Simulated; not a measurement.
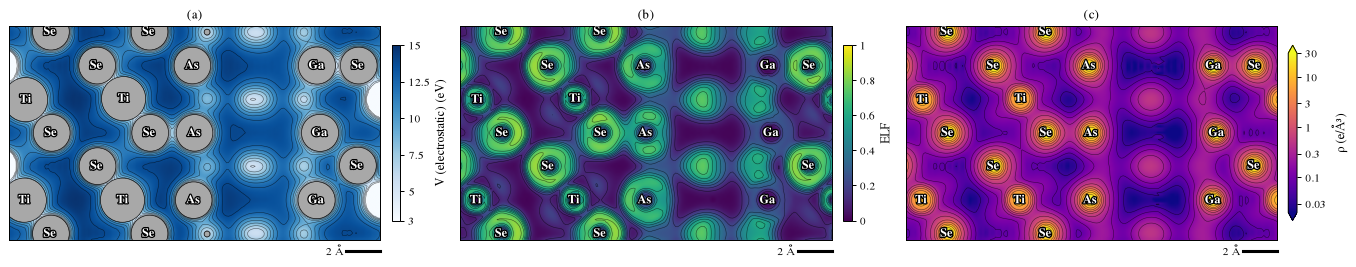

Figure 1: Ti₈Ga₉As₉Se₁₆ (interface cell). (a) electrostatic potential energy of an electron; (b) electron localisation function; (c) valence electron density on the (110) plane of the calculation cell. Grey discs cover the atomic cores in the potential map.

Computed without spin polarisation.

Theory: DFT LDA, scalar-relativistic, plane waves, PAW.

Core electrons are frozen (PAW), and the valence fields are smoothed inside the atomic spheres.

What does the map show?

Answer. The section cuts through As, Ga, Se and Ti sites.
Ga–Se (2.46 Å): ρ is about 0.46 e/Å³ halfway; the ELF is about 0.65 at the midpoint.
Ti–Se (2.48 Å): ρ at the midpoint is about 0.47 e/Å³; the ELF is about 0.50 at the midpoint.
As–Se (2.61 Å): ρ is about 0.41 e/Å³ halfway; the ELF peaks at about 0.75 between the atoms.
Ti–Se (2.53 Å): ρ at the midpoint is about 0.43 e/Å³; the ELF is about 0.50 at the midpoint.
The density dies away to nearly zero in the voids.
The features right at Ga and Ti lie inside the PAW spheres, where the map follows smoothed inner orbitals and isn't to be read closely.
Outside the cores the potential energy rises away from the atoms and is highest about 2.4 Å from the nearest atoms; its zero is arbitrary.

Does the calculation make it a metal, or give it a gap?

Answer. It is metallic or semimetallic at this level of theory: no gap opens.

Run time: the LDA cell relaxation behind this (42 atoms in its input) took 6.8 min (wall time) on 8 threads of Intel Xeon 6975P-C (Granite Rapids), with a peak memory of 12 GiB. The command was `dft run input.yaml --threads 8 --pin off --max-ram 20480MiB --backend cpu --events-out ev --progress --plain --runs-dir out`. The host was shared, so the time is rough. The program was a development build.
